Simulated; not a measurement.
**Single-point calculation of Al24Ga8SeN31 (part 1 of 2)**

System: Al24Ga8SeN31 (defect cell, 64 atoms in the cell).
Method: DFT PBE, scalar-relativistic, plane waves, PAW, spin-polarised.

The structure derives from a Materials Project entry.

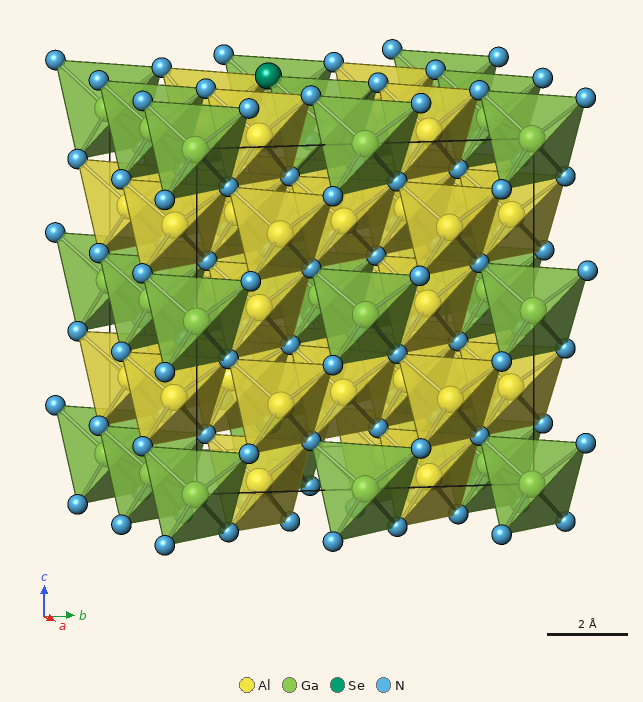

**Figure 1.** The input geometry (polyhedral view of the cell of the calculation, seen slightly off an axis; polyhedra are completed across the faces of the cell). An atom can appear more than once, as a periodic image.

## Input file
```yaml
crystal:
  lattice:
    - [8.802877, 0.0, 0.0]
    - [0.0, 8.802877, 0.0]
    - [0.0, 0.0, 8.802877]
  atoms:
    - { symbol: Al, position: [0.2256003404, 0.225802195, -0.0246551727] }
    - { symbol: Al, position: [0.2496911892, 0.249890958, 0.5013896669] }
    - { symbol: Al, position: [0.2493920442, 0.7513818605, 4.95272e-05] }
    - { symbol: Al, position: [0.2486238489, 0.7542424125, 0.5041854196] }
    - { symbol: Al, position: [0.7511689473, 0.2495992795, 5.7944e-05] }
    - { symbol: Al, position: [0.754037096, 0.2488280573, 0.5041681811] }
    - { symbol: Al, position: [0.7534017055, 0.7536113189, -0.0008922105] }
    - { symbol: Al, position: [0.7500790864, 0.7502816382, 0.5007868242] }
    - { symbol: Al, position: [0.2496966182, -0.0011835367, 0.2503148286] }
    - { symbol: Al, position: [0.2486087886, -0.0039652414, 0.7459756066] }
    - { symbol: Al, position: [0.225571265, 0.5248807748, 0.2744212709] }
    - { symbol: Al, position: [0.2493969472, 0.5001576074, 0.7488355471] }
    - { symbol: Al, position: [0.7540231727, -0.0039516186, 0.2513913535] }
    - { symbol: Al, position: [0.7500817273, -0.0005585439, 0.7499208714] }
    - { symbol: Al, position: [0.7511860913, 0.5001582346, 0.2506151764] }
    - { symbol: Al, position: [0.7533958887, 0.5010980622, 0.7466080048] }
    - { symbol: Al, position: [-0.0013735104, 0.2499030149, 0.2503050313] }
    - { symbol: Al, position: [-0.0041793813, 0.2488173714, 0.7459841977] }
    - { symbol: Al, position: [-0.0041785007, 0.7542399658, 0.2513895479] }
    - { symbol: Al, position: [-0.0007783305, 0.7502899278, 0.7499286532] }
    - { symbol: Al, position: [0.5246413587, 0.225808744, 0.274449886] }
    - { symbol: Al, position: [0.499969817, 0.249588118, 0.7488099904] }
    - { symbol: Al, position: [0.4999591677, 0.7513714771, 0.2506132224] }
    - { symbol: Al, position: [0.5008987073, 0.7536056167, 0.7466243893] }
    - { symbol: Ga, position: [-0.0042200512, -0.0040109113, -0.0016544043] }
    - { symbol: Ga, position: [-0.0008415534, -0.0006322141, 0.5008395118] }
    - { symbol: Ga, position: [-0.0014259461, 0.5000568887, 0.0001568619] }
    - { symbol: Ga, position: [-0.0042149714, 0.5018633539, 0.5042415833] }
    - { symbol: Ga, position: [0.4998481185, -0.0012026518, 0.0001615367] }
    - { symbol: Ga, position: [0.5016666895, -0.0040380879, 0.5042339152] }
    - { symbol: Ga, position: [0.5244039557, 0.5245821312, -0.0243749891] }
    - { symbol: Ga, position: [0.4998477346, 0.50006376, 0.5014275169] }
    - { symbol: Se, position: [0.3742462671, 0.3744803499, 0.1257576026] }
    - { symbol: "N", position: [0.3718749259, 0.372081775, 0.6283121819] }
    - { symbol: "N", position: [0.3718798293, 0.8718871433, 0.1281225578] }
    - { symbol: "N", position: [0.3722193017, 0.8722316871, 0.6279984337] }
    - { symbol: "N", position: [0.8716980773, 0.3720847637, 0.1281221012] }
    - { symbol: "N", position: [0.8720291073, 0.3724289842, 0.6279829331] }
    - { symbol: "N", position: [0.8720238882, 0.8722430478, 0.1277842618] }
    - { symbol: "N", position: [0.8716347509, 0.8718419853, 0.6283716737] }
    - { symbol: "N", position: [0.3719919899, 0.1229407033, 0.3772587868] }
    - { symbol: "N", position: [0.3723644185, 0.1218703881, 0.8660979145] }
    - { symbol: "N", position: [0.3723504176, 0.6341110586, 0.3783404401] }
    - { symbol: "N", position: [0.3709406553, 0.6335566159, 0.8666630818] }
    - { symbol: "N", position: [0.8720456901, 0.1273988753, 0.3728039982] }
    - { symbol: "N", position: [0.8715852384, 0.1274883838, 0.8714295128] }
    - { symbol: "N", position: [0.8715977166, 0.6287994253, 0.3727220318] }
    - { symbol: "N", position: [0.8720440153, 0.6283259423, 0.8718882691] }
    - { symbol: "N", position: [0.1227578645, 0.3722148219, 0.3772532859] }
    - { symbol: "N", position: [0.1216663134, 0.37257643, 0.8661051591] }
    - { symbol: "N", position: [0.1271955074, 0.8722271744, 0.3728142681] }
    - { symbol: "N", position: [0.1272914478, 0.8717919013, 0.8714158274] }
    - { symbol: "N", position: [0.6338940557, 0.3725884612, 0.3783420082] }
    - { symbol: "N", position: [0.6333466909, 0.3711403247, 0.866645724] }
    - { symbol: "N", position: [0.6285943481, 0.8717868936, 0.3727133041] }
    - { symbol: "N", position: [0.628114115, 0.872260646, 0.8718965015] }
    - { symbol: "N", position: [0.122764718, 0.1229585429, 0.1279923964] }
    - { symbol: "N", position: [0.1271838494, 0.1274016421, 0.627982804] }
    - { symbol: "N", position: [0.1216467767, 0.6341070499, 0.1276235751] }
    - { symbol: "N", position: [0.1272906242, 0.6288012229, 0.6284256316] }
    - { symbol: "N", position: [0.6338746094, 0.1218873671, 0.1276504103] }
    - { symbol: "N", position: [0.6286014586, 0.1274878685, 0.6283948434] }
    - { symbol: "N", position: [0.6333678548, 0.6335636003, 0.1290621031] }
    - { symbol: "N", position: [0.6281107636, 0.6283239059, 0.627973329] }
magnetization:
  spin_polarized: true
basis:
  ecutwfc: 420
  fft_grid_basis: typed
kpoints:
  mp_grid: { grid: [2, 2, 2] }
hamiltonian:
  xc: pbe
  pseudopotentials: { kind: paw }
scf:
  occupations: { method: gaussian, width: 0.05 }
  n_extra_bands: 23
output:
  forces: true
  stress: false
  eigenvalues: true
  bader: false
  write_density: false
  volumetric_format: npy
  populations: true
  band_densities:
    - { e_range: [-0.25, 0.25] }
    - { e_range: [-1.2, 0.0] }
    - { e_range: [0.0, 1.2] }
  dos:
    e_range: [-30, 8]
    de: 0.02
    method: { smearing: { sigma: 0.03, scheme: gaussian } }
    projected: { site_lists: { Al: [Al], Ga: [Ga], "N": ["N"], Se: [Se] } }
checkpoint:
  read: start.run
  write: ck
  compress: false
  write_wavefunctions: false
  write_every: 100000
```

Hardware: 8 threads of Arm Neoverse V2, 24 GiB of memory available, shared host.

Launch command:
```bash
dft run input.yaml --threads 8 --pin off --max-ram 16384MiB --backend cpu --events-out ev --progress --plain --runs-dir out
```

## Output
```
Warning: checkpoint.read: spin seed differs: saved 54f4f8cb6a10…, current ec00cef56297…; the loaded state replaces the seed-built initial guess (but the starting_ns of a DFT+U solve that opens without the state's occupation matrices), so the run may converge into the producing seed's basin, or, where the symmetry group that follows from this deck's starting moments and starting_ns does not hold the saved magnetisation, lose that magnetisation at its first build. Where atoms have moved since the state was saved, this difference can also decide whether moments are moved with them. A self-consistent run of this deck without the state starts from its starting moments and, under a DFT+U term, its starting_ns
scf.n_extra_bands = 23 over 174 filled bands (N_el = 347.0): the run solves 197 bands
Engine: dft, aarch64-unknown-linux-gnu
Pseudopotentials: kind: paw
Pseudopotential: Al, paw, valence charge 3, recommended cutoff 420 eV (normal), Al.paw
Pseudopotential: Ga, paw, valence charge 13, recommended cutoff 420 eV (normal), Ga.paw
Pseudopotential: Se, paw, valence charge 16, recommended cutoff 420 eV (normal), Se.paw
Pseudopotential: N, paw, valence charge 5, recommended cutoff 420 eV (normal), N.paw
Functional definition: PBE
  parameter kappa = 0.804
  parameter beta = 0.06672455060314922
  exchange = pbe_x(kappa = kappa, mu = beta*pi^2/3)
  correlation = pbe_c(beta = beta)
Crystal: 64 atoms, lattice volume = 682.141 Å³
Basis set: ecut = 420 eV, 13301 PW (Γ), exchange–correlation on 120×120×120 points (8 copies of the dense FFT grid, shifted against one another)
Bands: 197, of which v1, the nominal top of the filled ones, is band 174 counted from 1 (173 counted from 0)
Symmetry: 1 space group operations
Space group: P1 (ITA 1), of the structure as read, at distance tolerance 8.8e-5 Å
k-points: 8
Non-local potential: Al, projectors of the file, l = 0: 2, l = 1: 2, l = 2: 1
Non-local potential: Ga, projectors of the file, l = 0: 2, l = 1: 2, l = 2: 3, l = 3: 1
Non-local potential: Se, projectors of the file, l = 0: 2, l = 1: 2, l = 2: 3, l = 3: 1
Non-local potential: N, projectors of the file, l = 0: 2, l = 1: 2, l = 2: 1
PAW form: soft (Blöchl's): semilocal exchange-correlation on the pseudo side does not see the compensation charge
PAW one-centre angular grid: Al, 110 points (default); XC on 64 Gauss nodes
PAW one-centre angular grid: Ga, 590 points (default); XC on 64 Gauss nodes
PAW one-centre angular grid: Se, 590 points (default); XC on 64 Gauss nodes
PAW one-centre angular grid: N, 110 points (default); XC on 64 Gauss nodes
Initial density: read from a saved state, or passed on in memory by an earlier SCF of this step, an earlier step, the calling program or the single point that the run made first
Stability of the state it starts from, as read at its close in the collinear treatment: not read negative (Ritz values of 1 − χ₀K, real part plus size of imaginary part, from 0.93 to 0.98, by its mixing steps under no symmetry); its run was given moments
Initial wavefunctions: pseudopotential atomic-orbital guess
Functional: x = pbe(κ = 0.804, μ = 0.2195149727645171), c = pbe(β = 0.06672455060314922)
iter 1 solved again at ethr=1.04e-8 eV; its pass at ethr=3.10e-3 eV (dr2=3.59e-5 eV) is discarded
SCF iter   1: F=—  HF=-60604.040562 eV  |F-HF|=—  |Δ(HF+E_count)|=         —  Δρ=4.05e-7 (↑3.43e-7 ↓4.05e-7)  dr2=2.90e-9  dr2_m=7.72e-11  M=0.000 μB ∫|m|=0.000 μB  β_m=0.30  ethr=1.04e-8  ⟨swp⟩=4.1  Hψ=23904  notcnv=0
preconditioner: auto → Resta (q_TF=auto, 2.438 Å⁻¹)  ε∞=5.2  [insulator: Δε(μ)=0.227 eV  Ē_g=12.755 eV  σ=0.050 eV  W_gap=1.00  n_scr=170 (ndim 8)  ℏωp=26.1 eV  f_vac=0.000  D(μ)=0.06/eV (n_scr^D=0)  ε∞_Penn≈5.2]
spin=Collinear: Resta preconditioning applied to the charge; magnetization (m = ρ↑ − ρ↓) channel mixes plain (no charge-response kernel on spin).
SCF iter   2: F=-60604.040562 eV  HF=-60604.040562 eV  |F-HF|=1.60e-10  |Δ(HF+E_count)|=   7.74e-8  Δρ=2.25e-7 (↑1.85e-7 ↓2.25e-7)  dr2=7.93e-10  dr2_m=4.65e-11  M=0.000 μB ∫|m|=0.000 μB  ethr=1.00e-12  ⟨swp⟩=6.6  Hψ=11088  notcnv=0
SCF 1 converged in 2 iterations: F = -60604.040562 eV  dr2 = 7.93e-10
  greatest PAW one-centre occupation: 1.000 electrons in one spin orbital (limit 2), on the Se atom at site 32 (counted from 0), in its partial waves of l = 2
NSCF: frozen V_eff on 3 k-points
SCF converged after 2 iterations
Magnetization: 0.0000 μB (173.5000 up, 173.5000 down)
Absolute magnetization: 0.0000 μB (∫|ρ↑−ρ↓|, with the PAW one-centre terms)
Spin contamination: 0.0000 ħ² per cell (⟨S²⟩ above its minimum at these occupations)
Per-site moments (μB) at R_I (Å): [(-2.2711623308602269e-7, 0.7640728229329099), (6.798124351027537e-8, 0.7785385182516747), (3.6935659890626664e-8, 0.7781886703424896), (3.0005351183085416e-8, 0.7662317523334478), (3.685188479179151e-8, 0.7782133362177469), (3.015852571047181e-8, 0.766252654408685), (5.529189829771913e-9, 0.7677392320454492), (-2.6894530471399757e-9, 0.7773673878639744), (6.781299970182325e-8, 0.7785550673812599), (2.995037116993893e-8, 0.7662180325201216), (-2.2734627771899074e-7, 0.7640569913179817), (3.6654271399627487e-8, 0.77821132244155), (2.988682247954476e-8, 0.7662633741941609), (-2.62476572910356e-9, 0.7773705985078355), (3.673245256798778e-8, 0.7782142919252543), (5.4288868108081616e-9, 0.7677318123853875), (6.807578720484041e-8, 0.778530760648506), (3.009846282112613e-8, 0.7662446603741713), (2.994489445252941e-8, 0.7662478874345839), (-2.6792617421076885e-9, 0.7773574852251812), (-2.27363798354659e-7, 0.7640521763083484), (3.674601082657372e-8, 0.7782330377184326), (3.689931912733199e-8, 0.778229536075079), (5.572670580704624e-9, 0.767741872549617), (1.1862176111783607e-8, 0.7904236483299522), (2.485528256684194e-9, 0.8020696894765366), (4.604257409934524e-8, 0.80256194331788), (1.1734155801034263e-8, 0.7904044001464607), (4.612274916740169e-8, 0.8026163666365751), (1.1820410395978881e-8, 0.790427296341148), (-2.964398429292495e-8, 0.7896423894511925), (4.621362439957976e-8, 0.8026166984344265), (3.825715846653151e-7, 0.9386797459342902), (6.74754130726272e-8, 0.77821132244155), (6.620382860300192e-8, 0.7781886703424896), (5.550472236656372e-8, 0.7662180325201216), (6.698484875258075e-8, 0.7782133362177469), (5.54502372503164e-8, 0.7662446603741713), (5.873132250168992e-8, 0.7662478874345839), (9.837879114739969e-8, 0.7773574852251812), (-2.984541816770208e-7, 0.7655979365273363), (-2.8802785564811183e-7, 0.7640728229329099), (-2.9059582112127215e-7, 0.7640569913179817), (8.64626949985541e-10, 0.7763452295122008), (-2.3429791044113487e-8, 0.7781532171052828), (6.630813199992779e-8, 0.7778853007762287), (6.590796299812747e-8, 0.7778579168838913), (7.579845189891977e-8, 0.7781550830716379), (-2.991551024437988e-7, 0.765585692345027), (-2.885008661227909e-7, 0.7640888723094551), (-2.523398536153577e-8, 0.7781559998507619), (6.659334994597702e-8, 0.777866262902959), (-2.896738992508774e-7, 0.7640521763083484), (1.0463957798763727e-10, 0.776342952702063), (6.445306973680597e-8, 0.7778907508174203), (7.544763692126127e-8, 0.7782024743603347), (-2.997192354251281e-7, 0.7655973224378753), (-2.267829382603046e-8, 0.7781456721532102), (-2.903141844343623e-7, 0.7641059456891246), (6.634041718243938e-8, 0.7778954176910787), (-2.8879282595510923e-7, 0.7641180228904019), (6.44991623824463e-8, 0.7778694022923838), (1.2354511489849349e-9, 0.776324492581463), (7.367202604522746e-8, 0.7781792273820611)]
Free energy (F): -60604.040562 eV
Harris-Foulkes:  -60604.040562 eV  (|F-HF|=1.60e-10)
Internal energy: -60604.040492 eV  (E = F + TS)
E sigma→0 (E₀):  -60604.040527 eV
Entropy (-TS):   -0.000070 eV (-0.001 meV/atom)
Fermi energy:    11.746433 eV
--- Per-component energies (eV) ---
  E_band       = -61.011904
  E_kinetic    = 5820.208705
  E_local      = -26766.810558  (includes V_loc(G=0)·N_el)
  E_nonlocal   = 4488.833881
  E_hartree    = 11955.547636
  E_xc         = -3529.411825
  E_vxc        = -3700.275978  (∫ρ·V_xc dr)
  E_paw        = -33029.340182  (= ΣΔE_a)
  E_vpaw       = -3814.066807  (= ΣTr[D̂ρ^β])
  E_aug_tail   = 0.001980  (compensation charges beyond the density's cutoff)
  E_ewald      = -19543.070129
  E_smearing   = -0.000070  (= −TS)
  E_closure    = 0.000000  (closes the sum)
  Σ components = -60604.040562   (vs F -60604.040562, Δ=0.00e0)
--- Forces (eV/Å), atoms counted from 1 ---
  atom   1  Al     0.00500246     0.00530887     0.00140634
  atom   2  Al     0.00423912     0.00565002    -0.00403972
  atom   3  Al     0.00553812    -0.00845384     0.00007639
  atom   4  Al    -0.00039992    -0.00604609    -0.00289519
  atom   5  Al    -0.00824104     0.00547937    -0.00008027
  atom   6  Al    -0.00462251     0.00127917    -0.00375496
  atom   7  Al    -0.00692047    -0.00654590    -0.00073688
  atom   8  Al    -0.00321010    -0.00366502    -0.00132812
  atom   9  Al     0.00424241     0.00362821    -0.00627769
  atom  10  Al     0.00125965     0.00374105     0.00620244
  atom  11  Al     0.00511222    -0.00191734    -0.00655708
  atom  12  Al     0.00560855     0.00083727     0.00772514
  atom  13  Al    -0.00528642     0.00230766    -0.00225829
  atom  14  Al    -0.00373345    -0.00099611     0.00484967
  atom  15  Al    -0.00796692     0.00137448    -0.00602697
  atom  16  Al    -0.00658832     0.00157560     0.00745334
  atom  17  Al     0.00529982     0.00449682    -0.00489301
  atom  18  Al     0.00421881     0.00203044     0.00580746
  atom  19  Al     0.00374047    -0.00506584    -0.00179390
  atom  20  Al     0.00180795    -0.00405221     0.00361288
  atom  21  Al    -0.00246304     0.00424036    -0.00869008
  atom  22  Al    -0.00264176     0.00621941     0.00917949
  atom  23  Al    -0.00074549    -0.00724255    -0.00660110
  atom  24  Al    -0.00013199    -0.00713965     0.00724927
  atom  25  Ga     0.00397509     0.00199386    -0.00104520
  atom  26  Ga     0.00183036     0.00017561    -0.00031667
  atom  27  Ga     0.00288732    -0.00071631    -0.00087722
  atom  28  Ga     0.00346552     0.00254997    -0.00403114
  atom  29  Ga    -0.00168336     0.00139261     0.00054938
  atom  30  Ga     0.00027093     0.00385530    -0.00417213
  atom  31  Ga    -0.00121853     0.00239455    -0.00130133
  atom  32  Ga    -0.00209938    -0.00033607    -0.00166308
  atom  33  Se     0.00141383    -0.00061354     0.00021963
  atom  34  N     -0.00184759    -0.00342667    -0.00291885
  atom  35  N     -0.00269170     0.00349872     0.00420227
  atom  36  N     -0.00144134     0.00251848    -0.00422778
  atom  37  N      0.00131366    -0.00363203     0.00396811
  atom  38  N      0.00172550    -0.00346333    -0.00284297
  atom  39  N      0.00234325     0.00293035     0.00311205
  atom  40  N      0.00188815     0.00270342    -0.00238241
  atom  41  N     -0.00283748    -0.00395622     0.00627064
  atom  42  N     -0.00168252    -0.00512194    -0.00337150
  atom  43  N     -0.00037280     0.00322343     0.00629067
  atom  44  N     -0.00099774     0.00254348    -0.00370381
  atom  45  N     -0.00020282    -0.00207273     0.00385797
  atom  46  N      0.00300803    -0.00195323    -0.00527574
  atom  47  N      0.00270830     0.00265211     0.00394693
  atom  48  N      0.00021282     0.00321617    -0.00406670
  atom  49  N     -0.00573768    -0.00547522     0.00523140
  atom  50  N     -0.00673828    -0.00403982    -0.00289069
```

The run behind this (64 atoms in its input, 2 SCF iterations) took 64 s (wall time) on 8 threads of Arm Neoverse V2. The machine was shared with other jobs. The program was a development build.
